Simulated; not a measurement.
## Geometry relaxation, with input and output: C (part 1 of 2)

System: C (4 atoms in the cell).
Method: DFT PBEsol, scalar-relativistic, plane waves, PAW, no spin polarisation.

The structure derives from an entry of the Crystallography Open Database. It belongs to a series of runs on one base structure; here: film's bulk on the substrate's plane, third vector and atoms relaxed. Figures and captions count atoms from 1; the log counts them from 0 in places.

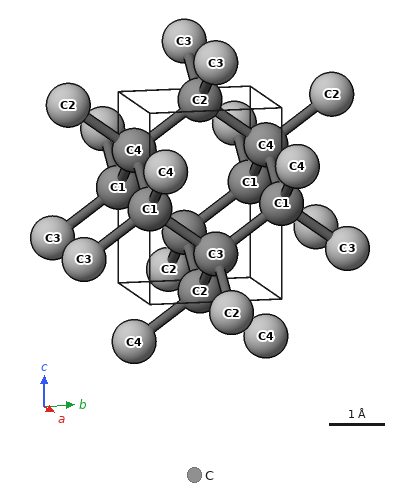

*The input geometry (ball-and-stick view of the reduced cell, seen slightly off an axis; neighbours outside the cell are drawn fainter; atoms are numbered from 1 in the order of the input).*

**Input file**
```yaml
crystal:
  lattice:
    - [3.5809658789, 0.0, 0.0]
    - [0.0, 3.5809658789, 0.0]
    - [-1.7904829394, 0.0, 1.7607464786]
  atoms:
    - { symbol: C, position: [0.0, 0.5, 0.0] }
    - { symbol: C, position: [0.5, 0.0, 0.0] }
    - { symbol: C, position: [0.5, 0.25, 0.5] }
    - { symbol: C, position: [0.0, 0.75, 0.5] }
basis:
  ecutwfc: 420
kpoints:
  mp_grid: { grid: [8, 8, 15] }
hamiltonian:
  xc: pbesol
scf:
  occupations: { method: gaussian, width: 0.02 }
output:
  forces: true
  stress: true
  eigenvalues: true
relax:
  adjacent_minimum: "off"
  f_tol: 0.01
  max_steps: 50
  cell: { fix: [a, b, gamma], stress_tol: 0.1 }
```

Command:
```bash
dft run input.yaml --threads 4 --pin off --max-ram 10240MiB --backend cpu --events-out ev --progress --plain --runs-dir out
```

**The program's output**
```
Warning: crystal.symmetry: narrowed to the stabiliser of the k-point mesh — unitary ops 16 → 8; excluded 8 operations that carry a point of the 8×8×15 mesh (shift [0, 0, 0]) off the mesh (the run samples exactly the mesh kpoints.mp_grid names, as under crystal.symmetry.detect: false, and its converged state has the mesh's symmetry, not the crystal's; ε∞, the Born charges and the force constants of a linear response (`dielectric:` by the response, `phonons.method: dfpt`) are averaged over those of the crystal's operations that the state keeps within a tolerance, where `mesh_tensors`, `unaveraged_element` or `gamma_mean_max_change_ev_ang2` stands beside them; a row that `dielectric.field_direction` solves alone is averaged likewise, with nothing beside; a Γ-centred mesh of equal divisions is mapped onto itself by every operation and keeps the whole group, as does a half-shifted one under kpoints.further_shifts: images)
Engine: dft, aarch64-unknown-linux-gnu
Pseudopotentials: kind: paw
Pseudopotential: C, paw, valence charge 4, recommended cutoff 420 eV (normal), C.paw
Functional definition: PBEsol
  exchange = pbesol_x
  correlation = pbesol_c
Crystal: 4 atoms, lattice volume = 22.579 Å³
Basis set: ecut = 420 eV, 435 PW (Γ), exchange–correlation on 48×48×36 points (8 copies of the dense FFT grid, shifted against one another)
Bands: 12, of which v1, the nominal top of the filled ones, is band 8 counted from 1 (7 counted from 0)
Symmetry: 8 space group operations
k-points: 305 of 960
Non-local potential: C, projectors of the file, l = 0: 2, l = 1: 2, l = 2: 1
PAW form: soft (Blöchl's): semilocal exchange-correlation on the pseudo side does not see the compensation charge
PAW frozen core: C, regenerated for the run's functional, and the local potential with it (the file was generated under x = pbe(κ = 0.804, μ = 0.2195149727645171), c = pbe(β = 0.06672455060314922))
PAW one-centre angular grid: C, 110 points (default); XC on 64 Gauss nodes
Initial density: superposition of atomic densities (neutral atoms: chi_scale 0, normalization atom), corrected by the library's trained network
Initial wavefunctions: pseudopotential atomic-orbital guess
Functional: x = pbesol(κ = 0.804, μ = 0.12345679012345678), c = pbesol(β = 0.046)
SCF iter   1: F=—  HF=-986.660371 eV  |F-HF|=—  |Δ(HF+E_count)|=         —  Δρ=5.45e-3  dr2=5.42e-3  ethr=1.77e-3  ⟨swp⟩=5.7  Hψ=20601  notcnv=0
preconditioner: auto → none  [insulator: Δε(μ)=3.588 eV  Ē_g=17.116 eV  σ=0.020 eV  W_gap=1.00  n_scr=6 (ndim 8)  ℏωp=31.3 eV  f_vac=0.000  D(μ)=0.00/eV (n_scr^D=0)  ε∞_Penn≈4.3]
SCF iter   2: F=—  HF=-986.658688 eV  |F-HF|=—  |Δ(HF+E_count)|=   1.68e-3  Δρ=1.98e-3  dr2=6.90e-4  ethr=3.39e-5  ⟨swp⟩=2.8  Hψ=9275  notcnv=0
SCF iter   3: F=—  HF=-986.658578 eV  |F-HF|=—  |Δ(HF+E_count)|=   1.10e-4  Δρ=2.44e-4  dr2=4.61e-6  ethr=4.31e-6  ⟨swp⟩=2.1  Hψ=6142  notcnv=0
SCF iter   4: F=—  HF=-986.658608 eV  |F-HF|=—  |Δ(HF+E_count)|=   2.97e-5  Δρ=2.70e-5  dr2=6.79e-8  ethr=2.88e-8  ⟨swp⟩=2.2  Hψ=6050  notcnv=0
iter 5 did not close the SCF: its close was put off for the readings that it lacked (scf_convergence_deferred on its scf_iter line)
SCF iter   5: F=-986.658608 eV  HF=-986.658608 eV  |F-HF|=3.08e-10  |Δ(HF+E_count)|=   2.13e-8  Δρ=5.86e-6  dr2=1.67e-9  ethr=4.25e-10  ⟨swp⟩=2.1  Hψ=6119  notcnv=0
SCF iter   6: F=-986.658608 eV  HF=-986.658608 eV  |F-HF|=3.41e-13  |Δ(HF+E_count)|=  3.72e-10  Δρ=7.42e-8  dr2=3.53e-13  ethr=1.04e-11  ⟨swp⟩=1.5  Hψ=10335  notcnv=0
SCF 1 converged in 6 iterations: F = -986.658608 eV  dr2 = 3.53e-13
  greatest PAW one-centre occupation: 0.642 electrons in one spin orbital (limit 2), on the C atom at site 3 (counted from 0), in its partial waves of l = 0
relax step   1: F+E_penalty+E_count = -986.65860808 eV  Δ(F+E_penalty+E_count) = +0.000e0 eV  max|allowed force component| = 2.660e-5 eV/Å  Δτ_max = 0.0000 Å  P = -2.705 GPa  Ω = 22.579 Å³  fix = [a, b, gamma]  reactions: a -7.781, b -7.782 GPa  (6 SCF iters, dr2 threshold 1.00e-7 eV, accepted)
Crystal: 4 atoms, lattice volume = 22.729 Å³
Basis set: ecut = 420 eV, 451 PW (Γ), exchange–correlation on 48×48×36 points (8 copies of the dense FFT grid, shifted against one another)
Initial density: handed on by an earlier stage of this run
Initial wavefunctions: those handed on with the density
iter 1 solved again at ethr=3.91e-6 eV; its pass at ethr=3.10e-3 eV (dr2=6.26e-4 eV) is discarded
SCF iter   1: F=—  HF=-986.661486 eV  |F-HF|=—  |Δ(HF+E_count)|=         —  Δρ=1.78e-3  dr2=5.80e-4  ethr=3.91e-6  ⟨swp⟩=2.3  Hψ=26927  notcnv=0
preconditioner: auto → none  [insulator: Δε(μ)=3.762 eV  Ē_g=17.051 eV  σ=0.020 eV  W_gap=1.00  n_scr=6 (ndim 8)  ℏωp=31.2 eV  f_vac=0.000  D(μ)=0.00/eV (n_scr^D=0)  ε∞_Penn≈4.3]
SCF iter   2: F=—  HF=-986.661304 eV  |F-HF|=—  |Δ(HF+E_count)|=   1.82e-4  Δρ=6.47e-4  dr2=7.41e-5  ethr=3.63e-6  ⟨swp⟩=2.0  Hψ=6048  notcnv=0
SCF iter   3: F=—  HF=-986.661311 eV  |F-HF|=—  |Δ(HF+E_count)|=   7.22e-6  Δρ=6.60e-5  dr2=2.79e-7  ethr=2.50e-9  ⟨swp⟩=4.2  Hψ=21118  notcnv=0
SCF iter   4: F=-986.661311 eV  HF=-986.661311 eV  |F-HF|=2.10e-10  |Δ(HF+E_count)|=   2.64e-7  Δρ=1.69e-6  dr2=2.82e-10  ethr=1.74e-9  ⟨swp⟩=2.1  Hψ=12931  notcnv=0
SCF 2 converged in 4 iterations: F = -986.661311 eV  dr2 = 2.82e-10
  greatest PAW one-centre occupation: 0.641 electrons in one spin orbital (limit 2), on the C atom at site 3 (counted from 0), in its partial waves of l = 0
relax step   2: F+E_penalty+E_count = -986.66131148 eV  Δ(F+E_penalty+E_count) = -2.703e-3 eV  max|allowed force component| = 3.917e-5 eV/Å  Δτ_max = 0.0000 Å  P = -5.658 GPa  Ω = 22.729 Å³  energy of the carried Pulay correction = -9.801e-4 eV  fix = [a, b, gamma]  reactions: a -8.706, b -8.707 GPa  (4 SCF iters, dr2 threshold 4.00e-7 eV, accepted)
Crystal: 4 atoms, lattice volume = 22.738 Å³
iter 1 solved again at ethr=1.55e-8 eV; its pass at ethr=3.10e-3 eV (dr2=2.48e-6 eV) is discarded
SCF iter   1: F=—  HF=-986.661239 eV  |F-HF|=—  |Δ(HF+E_count)|=         —  Δρ=1.13e-4  dr2=2.31e-6  ethr=1.55e-8  ⟨swp⟩=2.4  Hψ=26181  notcnv=0
preconditioner: auto → none  [insulator: Δε(μ)=3.781 eV  Ē_g=17.049 eV  σ=0.020 eV  W_gap=1.00  n_scr=6 (ndim 8)  ℏωp=31.1 eV  f_vac=0.000  D(μ)=0.00/eV (n_scr^D=0)  ε∞_Penn≈4.3]
SCF iter   2: F=-986.661263 eV  HF=-986.661263 eV  |F-HF|=1.04e-7  |Δ(HF+E_count)|=   2.41e-5  Δρ=4.06e-5  dr2=2.91e-7  ethr=2.50e-9  ⟨swp⟩=2.2  Hψ=13488  notcnv=0
SCF 3 converged in 2 iterations: F = -986.661263 eV  dr2 = 2.91e-7
relax step   3: F+E_penalty+E_count = -986.66126315 eV  Δ(F+E_penalty+E_count) = +4.833e-5 eV  max|allowed force component| = 6.605e-6 eV/Å  Δτ_max = 0.0000 Å  P = -5.836 GPa  Ω = 22.738 Å³  energy of the carried Pulay correction = -1.041e-3 eV  fix = [a, b, gamma]  reactions: a -8.757, b -8.758 GPa  (2 SCF iters, dr2 threshold 4.00e-7 eV, accepted)
Initial wavefunctions: pseudopotential atomic-orbital guess (no wavefunctions were taken with the density)
iter 1 solved again at ethr=1.55e-8 eV; its pass at ethr=3.10e-3 eV (dr2=2.48e-6 eV) is discarded
SCF iter   1: F=—  HF=-986.662348 eV  |F-HF|=—  |Δ(HF+E_count)|=         —  Δρ=7.99e-5  dr2=3.49e-7  ethr=1.55e-8  ⟨swp⟩=3.4  Hψ=32080  notcnv=0
preconditioner: auto → none  [insulator: Δε(μ)=3.785 eV  Ē_g=17.049 eV  σ=0.020 eV  W_gap=1.00  n_scr=6 (ndim 8)  ℏωp=31.1 eV  f_vac=0.000  D(μ)=0.00/eV (n_scr^D=0)  ε∞_Penn≈4.3]
SCF iter   2: F=—  HF=-986.662373 eV  |F-HF|=—  |Δ(HF+E_count)|=   2.53e-5  Δρ=3.93e-5  dr2=6.94e-8  ethr=2.18e-9  ⟨swp⟩=1.3  Hψ=3834  notcnv=0
SCF iter   3: F=—  HF=-986.662373 eV  |F-HF|=—  |Δ(HF+E_count)|=   6.05e-8  Δρ=2.91e-6  dr2=3.25e-10  ethr=4.34e-10  ⟨swp⟩=2.0  Hψ=5581  notcnv=0
SCF iter   4: F=-986.662373 eV  HF=-986.662373 eV  |F-HF|=9.09e-13  |Δ(HF+E_count)|=  4.62e-10  Δρ=2.23e-7  dr2=2.55e-12  ethr=1.00e-12  ⟨swp⟩=4.7  Hψ=13440  notcnv=0
SCF 4 converged in 4 iterations: F = -986.662373 eV  dr2 = 2.55e-12
relax step   4: F+E_penalty+E_count = -986.66237325 eV  Δ(F+E_penalty+E_count) = -1.110e-3 eV  max|allowed force component| = 4.270e-5 eV/Å  Δτ_max = 0.0000 Å  P = -5.766 GPa  Ω = 22.738 Å³  fix = [a, b, gamma]  reactions: a -8.709, b -8.710 GPa  stress off target by 1.22e-1 GPa on what of the cell is left free  SCF on the basis re-selected at this cell (its energy is not comparable with the rows above)  (4 SCF iters)
basis re-selected at this cell: Δ(F+E_penalty+E_count) = -1.110e-3 eV, ΔP = +0.070 GPa vs the last step (what re-selecting the basis moved, of the pressure what is left beyond the Pulay correction that the steps carried, after the strain that the cell walked since its last selection, with what the two solves' SCF thresholds leave and, on support functions, any second-order correction that the steps lacked; it is no measure of the basis error at this ecutwfc). This SCF's stress stands 1.22e-1 GPa from its target on what of the cell is left free (relax.cell.stress_tol is 1.00e-1 GPa) and its largest allowed force component is 4.27e-5 eV/Å (relax.f_tol is 1.00e-2 eV/Å): not within both, so this SCF does not close the relaxation
Crystal: 4 atoms, lattice volume = 22.741 Å³
iter 1 solved again at ethr=1.22e-9 eV; its pass at ethr=3.10e-3 eV (dr2=1.95e-7 eV) is discarded
SCF iter   1: F=—  HF=-986.662332 eV  |F-HF|=—  |Δ(HF+E_count)|=         —  Δρ=3.16e-5  dr2=1.82e-7  ethr=1.22e-9  ⟨swp⟩=2.4  Hψ=26210  notcnv=0
preconditioner: auto → none  [insulator: Δε(μ)=3.788 eV  Ē_g=17.048 eV  σ=0.020 eV  W_gap=1.00  n_scr=6 (ndim 8)  ℏωp=31.1 eV  f_vac=0.000  D(μ)=0.00/eV (n_scr^D=0)  ε∞_Penn≈4.3]
SCF iter   2: F=-986.662357 eV  HF=-986.662357 eV  |F-HF|=7.98e-9  |Δ(HF+E_count)|=   2.47e-5  Δρ=1.12e-5  dr2=2.21e-8  ethr=2.32e-10  ⟨swp⟩=2.2  Hψ=13495  notcnv=0
SCF 5 converged in 2 iterations: F = -986.662357 eV  dr2 = 2.21e-8
relax step   5: F+E_penalty+E_count = -986.66235712 eV  Δ(F+E_penalty+E_count) = +1.613e-5 eV  max|allowed force component| = 1.738e-5 eV/Å  Δτ_max = 0.0000 Å  P = -5.815 GPa  Ω = 22.741 Å³  energy of the carried Pulay correction = -1.713e-5 eV  fix = [a, b, gamma]  reactions: a -8.723, b -8.724 GPa  (2 SCF iters, dr2 threshold 3.72e-8 eV, accepted)
iter 1 solved again at ethr=1.03e-8 eV; its pass at ethr=3.10e-3 eV (dr2=1.64e-6 eV) is discarded
SCF iter   1: F=—  HF=-986.662355 eV  |F-HF|=—  |Δ(HF+E_count)|=         —  Δρ=1.15e-5  dr2=2.30e-8  ethr=1.03e-8  ⟨swp⟩=3.5  Hψ=32231  notcnv=0
SCF iter   2: F=—  HF=-986.662379 eV  |F-HF|=—  |Δ(HF+E_count)|=   2.48e-5  Δρ=4.30e-6  dr2=2.76e-9  ethr=1.44e-10  ⟨swp⟩=2.7  Hψ=6178  notcnv=0
SCF iter   3: F=-986.662379 eV  HF=-986.662379 eV  |F-HF|=2.52e-11  |Δ(HF+E_count)|=  1.03e-10  Δρ=6.55e-7  dr2=3.43e-11  ethr=1.00e-12  ⟨swp⟩=2.9  Hψ=14728  notcnv=0
SCF 6 converged in 3 iterations: F = -986.662379 eV  dr2 = 3.43e-11
relax step   6: F+E_penalty+E_count = -986.66237948 eV  Δ(F+E_penalty+E_count) = -2.235e-5 eV  max|allowed force component| = 9.970e-6 eV/Å  Δτ_max = 0.0000 Å  P = -5.815 GPa  Ω = 22.741 Å³  fix = [a, b, gamma]  reactions: a -8.724, b -8.724 GPa  stress off target by 1.74e-3 GPa on what of the cell is left free  SCF on the basis re-selected at this cell (its energy is not comparable with the rows above)  (3 SCF iters)
```

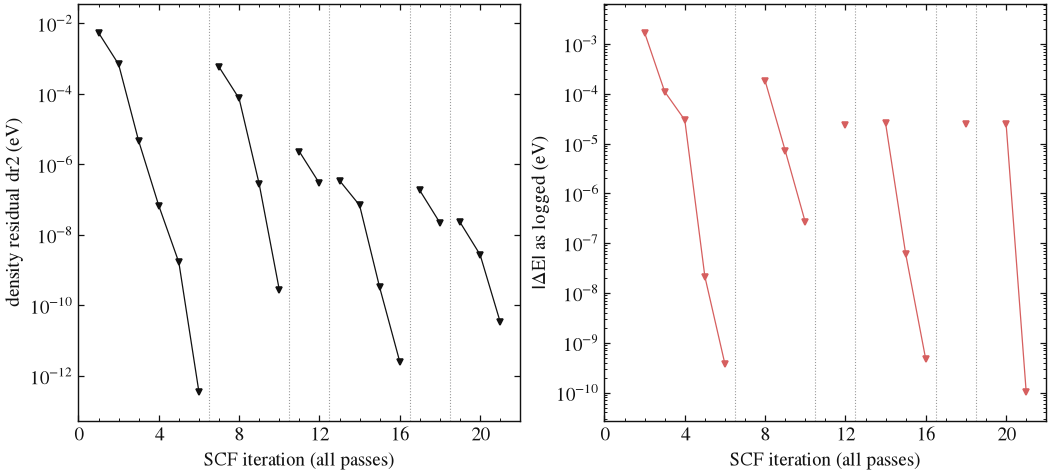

*Convergence of the self-consistent field: density residual dr2 and size of the energy change against the SCF iteration. The dotted lines part the SCF passes of the relaxation: geometry steps, rejected trials and re-solves on a re-selected basis.*

The 6 passes take 2 to 6 iterations each, 21 in all.

Run time: the PBEsol cell relaxation behind this (4 atoms in its input) took 10 s of wall time on 4 threads of Arm Neoverse V1, with a peak memory of 0.37 GiB. The host was shared, so the time is rough. The program was a development build.
